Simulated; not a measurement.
# C4H6Si: one molecule under many settings

Aim: run C4H6Si under a spread of inputs, and see what each costs and gives.

Computed with an electronic-structure code, Gaussian basis. Level: the settings change from run to run.

### 1 The relaxed structure

An earlier PBE0-D4 in a triple-zeta def2 set relaxation fixed the geometry.

11 atoms, charge 0, spin multiplicity 1.

Atoms are counted from 1 here; the program's logs count them from 0.

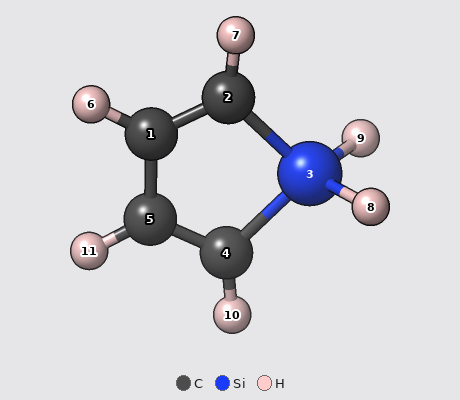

The structure; carbon dark grey, silicon blue, hydrogen pink; atoms are numbered from 1 in the order of the file.

### 2 revPBE0/aug-cc-pVDZ

Set apart from the defaults: charge -1, multiplicity 2, atoms shaken by 0.15 Å, finite nuclei, D4 dispersion, high accuracy.

in.yaml reads:

```yaml
crystal:
  periodic: [false, false, false]
  atoms:
    - {symbol: C, position_ang: [-0.988129, 0.763962, -0.178311]}
    - {symbol: C, position_ang: [-0.755130, 0.264800, 0.999840]}
    - {symbol: Si, position_ang: [1.145448, -0.563142, 0.723880]}
    - {symbol: C, position_ang: [0.651483, -0.194792, -0.765356]}
    - {symbol: C, position_ang: [-0.359411, 0.366590, -1.520356]}
    - {symbol: H, position_ang: [-2.230678, 1.133321, -0.223481]}
    - {symbol: H, position_ang: [-1.415465, 0.511496, 2.160566]}
    - {symbol: H, position_ang: [0.580382, -1.950561, 1.547217]}
    - {symbol: H, position_ang: [2.135190, 0.084543, 1.772005]}
    - {symbol: H, position_ang: [1.830232, -0.692643, -1.541788]}
    - {symbol: H, position_ang: [-0.376756, 0.865012, -2.358932]}
basis:
  gaussian: {orbitals: aug-cc-pVDZ, nuclear_model: gaussian}
total_charge: -1
magnetization: {spin_polarized: true, initial_magnetization: 1}
hamiltonian: {xc: {name: revPBE0}, dispersion: d4}
accuracy: high
```

Started as:

```console
$ dft run in.yaml --threads 4 --pin off --events-out ev --progress --plain --max-ram 10444MiB
```

Log:

```text
Functional definition: revPBE0
  name "revPBE0"
  cite "Zhang & Yang, Phys. Rev. Lett. 80, 890 (1998) doi:10.1103/PhysRevLett.80.890"
  cite "Adamo & Barone, J. Chem. Phys. 110, 6158 (1999) doi:10.1063/1.478522"
  cite "Perdew, Burke & Ernzerhof, Phys. Rev. Lett. 77, 3865 (1996) doi:10.1103/PhysRevLett.77.3865"
  parameter a = 0.25
  parameter kappa = 1.245
  parameter beta = 0.06672455060314922
  exchange = (1 - a)*pbe_x(kappa = kappa, mu = beta*pi^2/3) + a*exact_x
  correlation = pbe_c(beta = beta)
3413 factors; integrals over basis functions are off by at most 3.8e-9 eV
mean field evaluation 1: about -12104.3577 eV, gradient 3.7e1 eV
mean field evaluation 2: about -12030.6087 eV, gradient 9.8e1 eV
mean field evaluation 4: about -12111.9693 eV, gradient 5.3e0 eV
mean field evaluation 8: about -12112.2640 eV, gradient 6.5e-1 eV
mean field evaluation 16: about -12112.2675 eV, gradient 7.5e-3 eV
mean field evaluation 32: about -12112.2675 eV, gradient 2.5e-6 eV
mean field -12112.26748382 eV, -445.1176200404 hartree, gradient 8.0e-8 eV, S^2 0.756512; 0 other end points of the search recorded, 0 dependent functions left out
reference -12112.26748887 eV, -445.1176202261 hartree; 23, 22 occupied and 150, 151 virtual orbitals, 3413 factors
Total energy: -12113.06859720 eV, -445.1470604143 hartree
```

Wall time 11 s (4 threads of Intel Xeon at 2.60GHz, shared host); peak memory 1.2 GiB.

⟨S²⟩ 0.757.

### 3 PBEsol/ANO-RCC-VTZP

This run has D3(BJ) dispersion.

in.yaml reads:

```yaml
crystal:
  periodic: [false, false, false]
  atoms:
    - {symbol: C, position_ang: [-1.139180, 0.658424, -0.195778]}
    - {symbol: C, position_ang: [-0.828894, 0.230918, 1.037782]}
    - {symbol: Si, position_ang: [0.815359, -0.633766, 0.901448]}
    - {symbol: C, position_ang: [0.934531, -0.314177, -0.929807]}
    - {symbol: C, position_ang: [-0.173821, 0.360031, -1.272897]}
    - {symbol: H, position_ang: [-2.050560, 1.202856, -0.430422]}
    - {symbol: H, position_ang: [-1.472293, 0.401493, 1.890877]}
    - {symbol: H, position_ang: [0.767546, -2.078037, 1.258731]}
    - {symbol: H, position_ang: [1.899595, 0.005761, 1.695986]}
    - {symbol: H, position_ang: [1.699337, -0.578952, -1.647995]}
    - {symbol: H, position_ang: [-0.386318, 0.688449, -2.287324]}
basis:
  gaussian: {orbitals: ANO-RCC-VTZP}
hamiltonian: {xc: {name: PBEsol}, dispersion: d3bj}
output: {forces: true}
```

Same command.

Log, cut to the lines that bear on the results:

```text
Functional definition: PBEsol
  name "PBEsol"
  cite "Perdew et al., Phys. Rev. Lett. 100, 136406 (2008) doi:10.1103/PhysRevLett.100.136406"
  cite "Perdew, Burke & Ernzerhof, Phys. Rev. Lett. 77, 3865 (1996) doi:10.1103/PhysRevLett.77.3865"
  parent pbesol
[...]
1523 factors; their error is unknown
[...]
mean field -12099.49033912 eV, -444.6480686334 hartree, gradient 2.6e-5 eV, S^2 0.000000; 0 other end points of the search recorded, 0 dependent functions left out
[...]
reference -12099.49039690 eV, -444.6480707570 hartree; 22, 22 occupied and 216, 216 virtual orbitals, 1523 factors
Total energy: -12099.59682923 eV, -444.6519820728 hartree
Relativity: scalar
Atom 0 at    -1.139180     0.658424    -0.195778 Å, force     0.156052     0.002085    -0.413591 eV/Å
Atom 1 at    -0.828894     0.230918     1.037782 Å, force     0.204656    -0.160805     0.237182 eV/Å
Atom 2 at     0.815359    -0.633766     0.901448 Å, force    -0.082164     0.063735    -0.091305 eV/Å
Atom 3 at     0.934531    -0.314177    -0.929807 Å, force     0.213316    -0.163623     0.227357 eV/Å
Atom 4 at    -0.173821     0.360031    -1.272897 Å, force    -0.371073     0.164916     0.174602 eV/Å
Atom 5 at    -2.050560     1.202856    -0.430422 Å, force    -0.279553     0.166196    -0.068149 eV/Å
Atom 6 at    -1.472293     0.401493     1.890877 Å, force    -0.177396     0.039104     0.272332 eV/Å
Atom 7 at     0.767546    -2.078037     1.258731 Å, force    -0.004751    -0.209866     0.053865 eV/Å
Atom 8 at     1.899595     0.005761     1.695986 Å, force     0.158453     0.090537     0.116952 eV/Å
Atom 9 at     1.699337    -0.578952    -1.647995 Å, force     0.244241    -0.091113    -0.198040 eV/Å
Atom 10 at    -0.386318     0.688449    -2.287324 Å, force    -0.061782     0.098835    -0.311205 eV/Å
Dipole moment:    -0.082227     0.063875    -0.091390 e Å
```

Run time: 4.4 s. Hardware: 4 threads of Intel Xeon at 2.60GHz, shared host.

Largest force 0.442 eV/Å, dipole 0.67 D.

### 4 B3LYP5/def2-TZVPP

This run has high accuracy.

in.yaml, as its differences from that of step 3:

```diff
@@ -15,4 +15,5 @@
 basis:
-  gaussian: {orbitals: ANO-RCC-VTZP}
-hamiltonian: {xc: {name: PBEsol}, dispersion: d3bj}
+  gaussian: {orbitals: def2-TZVPP}
+hamiltonian: {xc: {name: B3LYP5}}
+accuracy: high
 output: {forces: true}
```

The command is unchanged.

Log, cut to the lines that bear on the results:

```text
Functional definition: B3LYP5
  name "B3LYP5"
  cite "Stephens, Devlin, Chabalowski & Frisch, J. Phys. Chem. 98, 11623 (1994) doi:10.1021/j100096a001"
  cite "Becke, Phys. Rev. A 38, 3098 (1988) doi:10.1103/PhysRevA.38.3098"
  cite "Lee, Yang & Parr, Phys. Rev. B 37, 785 (1988) doi:10.1103/PhysRevB.37.785"
  cite "Vosko, Wilk & Nusair, Can. J. Phys. 58, 1200 (1980) doi:10.1139/p80-159"
[...]
4391 factors; integrals over basis functions are off by at most 1.1e-8 eV
[...]
mean field -12120.35738289 eV, -445.4149183479 hartree, gradient 6.0e-8 eV, S^2 0.000000; 0 other end points of the search recorded, 0 dependent functions left out
[...]
reference -12120.35742810 eV, -445.4149200092 hartree; 22, 22 occupied and 228, 228 virtual orbitals, 4391 factors
Total energy: -12120.35742810 eV, -445.4149200092 hartree
Atom 0 at    -1.139180     0.658424    -0.195778 Å, force    -0.218301     0.124951    -0.029928 eV/Å
Atom 1 at    -0.828894     0.230918     1.037782 Å, force    -0.096333     0.017367     0.167596 eV/Å
Atom 2 at     0.815359    -0.633766     0.901448 Å, force     0.184637    -0.143411     0.205198 eV/Å
Atom 3 at     0.934531    -0.314177    -0.929807 Å, force     0.150230    -0.059023    -0.107696 eV/Å
Atom 4 at    -0.173821     0.360031    -1.272897 Å, force    -0.027281     0.065796    -0.243026 eV/Å
Atom 5 at    -2.050560     1.202856    -0.430422 Å, force     0.046855    -0.026936     0.007054 eV/Å
Atom 6 at    -1.472293     0.401493     1.890877 Å, force     0.031314    -0.008429    -0.041619 eV/Å
Atom 7 at     0.767546    -2.078037     1.258731 Å, force     0.010575     0.072138    -0.010531 eV/Å
Atom 8 at     1.899595     0.005761     1.695986 Å, force    -0.050814    -0.040887    -0.034184 eV/Å
Atom 9 at     1.699337    -0.578952    -1.647995 Å, force    -0.037272     0.012917     0.035010 eV/Å
Atom 10 at    -0.386318     0.688449    -2.287324 Å, force     0.006389    -0.014482     0.052125 eV/Å
Dipole moment:    -0.082850     0.064356    -0.092082 e Å
```

It took 15 s on 4 threads of Intel Xeon at 2.60GHz, shared host; peak memory 1.9 GiB.

Largest force 0.311 eV/Å, dipole 0.67 D.

### 5 wB97X/def2-SVP

Set apart from the defaults: unrestricted orbitals, relativity set to scalar, high accuracy, the search for lower states set to light.

in.yaml, as its differences from that of step 4:

```diff
@@ -15,5 +15,7 @@
 basis:
-  gaussian: {orbitals: def2-TZVPP}
-hamiltonian: {xc: {name: B3LYP5}}
+  gaussian: {orbitals: def2-SVP}
+magnetization: {spin_polarized: true, initial_magnetization: 0}
+hamiltonian: {xc: {name: wB97X}, pseudopotentials: {relativity: scalar}}
 accuracy: high
+scf: {lower_state_search: light}
 output: {forces: true}
```

Launched as before.

Log, cut to the lines that bear on the results:

```text
Functional definition: wB97X
  name "wB97X"
  cite "Chai & Head-Gordon, J. Chem. Phys. 128, 084106 (2008) doi:10.1063/1.2834918"
  cite "Becke, J. Chem. Phys. 107, 8554 (1997) doi:10.1063/1.475007"
[...]
  # The coefficients of nought are those of the uniform gas.
[...]
      + exact_x_lr(omega)
[...]
      + integral(e_c_pw_opposite_spin*poly(b97_u_opposite, 1, cos1, cos2, cos3, cos4))
2474 factors; integrals over basis functions are off by at most 3.9e-9 eV
405 factors; integrals over basis functions are off by at most 2.3e-9 eV
[...]
mean field -12131.60890602 eV, -445.8284041965 hartree, gradient 3.7e-8 eV, S^2 0.000000; 1 other end points of the search recorded, 0 dependent functions left out
[...]
reference -12131.60890287 eV, -445.8284040805 hartree; 22, 22 occupied and 82, 82 virtual orbitals, 2474 factors
Total energy: -12131.60890287 eV, -445.8284040805 hartree
[...]
Atom 1 at    -0.828894     0.230918     1.037782 Å, force     0.120944    -0.055004    -0.050089 eV/Å
Atom 2 at     0.815359    -0.633766     0.901448 Å, force     0.185792    -0.144323     0.206485 eV/Å
Atom 3 at     0.934531    -0.314177    -0.929807 Å, force    -0.044832    -0.003931     0.134693 eV/Å
Atom 4 at    -0.173821     0.360031    -1.272897 Å, force     0.089644    -0.026066    -0.108072 eV/Å
Atom 5 at    -2.050560     1.202856    -0.430422 Å, force    -0.283348     0.166339    -0.058994 eV/Å
Atom 6 at    -1.472293     0.401493     1.890877 Å, force    -0.238075     0.068957     0.287082 eV/Å
Atom 7 at     0.767546    -2.078037     1.258731 Å, force     0.001293    -0.079996     0.023296 eV/Å
Atom 8 at     1.899595     0.005761     1.695986 Å, force     0.061669     0.031119     0.046679 eV/Å
Atom 9 at     1.699337    -0.578952    -1.647995 Å, force     0.257372    -0.084059    -0.265632 eV/Å
Atom 10 at    -0.386318     0.688449    -2.287324 Å, force    -0.053572     0.095260    -0.315456 eV/Å
Dipole moment:    -0.075952     0.058999    -0.084415 e Å
```

It took 18 s on 4 threads of Intel Xeon at 2.60GHz, shared host; peak memory 1.1 GiB.

Largest force 0.379 eV/Å, dipole 0.61 D, ⟨S²⟩ 0.000.

### 6 revPBE0/6-31++G**

Options: D4 dispersion.

in.yaml, as its differences from that of step 5:

```diff
@@ -15,7 +15,4 @@
 basis:
-  gaussian: {orbitals: def2-SVP}
-magnetization: {spin_polarized: true, initial_magnetization: 0}
-hamiltonian: {xc: {name: wB97X}, pseudopotentials: {relativity: scalar}}
-accuracy: high
-scf: {lower_state_search: light}
+  gaussian: {orbitals: "6-31++G**"}
+hamiltonian: {xc: {name: revPBE0}, dispersion: d4}
 output: {forces: true}
```

Same command.

Log, cut to the lines that bear on the results:

```text
Functional definition: revPBE0
  name "revPBE0"
  cite "Zhang & Yang, Phys. Rev. Lett. 80, 890 (1998) doi:10.1103/PhysRevLett.80.890"
  cite "Adamo & Barone, J. Chem. Phys. 110, 6158 (1999) doi:10.1063/1.478522"
  cite "Perdew, Burke & Ernzerhof, Phys. Rev. Lett. 77, 3865 (1996) doi:10.1103/PhysRevLett.77.3865"
[...]
1209 factors; integrals over basis functions are off by at most 1.5e-3 eV
[...]
mean field -12118.86359972 eV, -445.3600228291 hartree, gradient 1.3e-5 eV, S^2 0.000000; 0 other end points of the search recorded, 0 dependent functions left out
[...]
reference -12118.86368630 eV, -445.3600260106 hartree; 22, 22 occupied and 113, 113 virtual orbitals, 1209 factors
Total energy: -12119.51241964 eV, -445.3838665214 hartree
Atom 0 at    -1.139180     0.658424    -0.195778 Å, force    -0.266893     0.210901    -0.313620 eV/Å
Atom 1 at    -0.828894     0.230918     1.037782 Å, force    -0.008936    -0.087287     0.439898 eV/Å
Atom 2 at     0.815359    -0.633766     0.901448 Å, force     0.200645    -0.155852     0.222991 eV/Å
Atom 3 at     0.934531    -0.314177    -0.929807 Å, force     0.394925    -0.212295    -0.010905 eV/Å
Atom 4 at    -0.173821     0.360031    -1.272897 Å, force    -0.282129     0.215501    -0.296576 eV/Å
Atom 5 at    -2.050560     1.202856    -0.430422 Å, force    -0.069371     0.042452    -0.022678 eV/Å
Atom 6 at    -1.472293     0.401493     1.890877 Å, force    -0.047022     0.008396     0.081037 eV/Å
Atom 7 at     0.767546    -2.078037     1.258731 Å, force    -0.003806    -0.041798     0.008146 eV/Å
Atom 8 at     1.899595     0.005761     1.695986 Å, force     0.030406     0.021156     0.021418 eV/Å
Atom 9 at     1.699337    -0.578952    -1.647995 Å, force     0.072719    -0.028479    -0.052469 eV/Å
Atom 10 at    -0.386318     0.688449    -2.287324 Å, force    -0.020539     0.027306    -0.077244 eV/Å
Dipole moment:    -0.078043     0.060627    -0.086740 e Å
```

Run time: 1.9 s. Hardware: 4 threads of Intel Xeon at 2.60GHz, shared host.

Largest force 0.463 eV/Å, dipole 0.63 D.

[end of part 1 of 2]
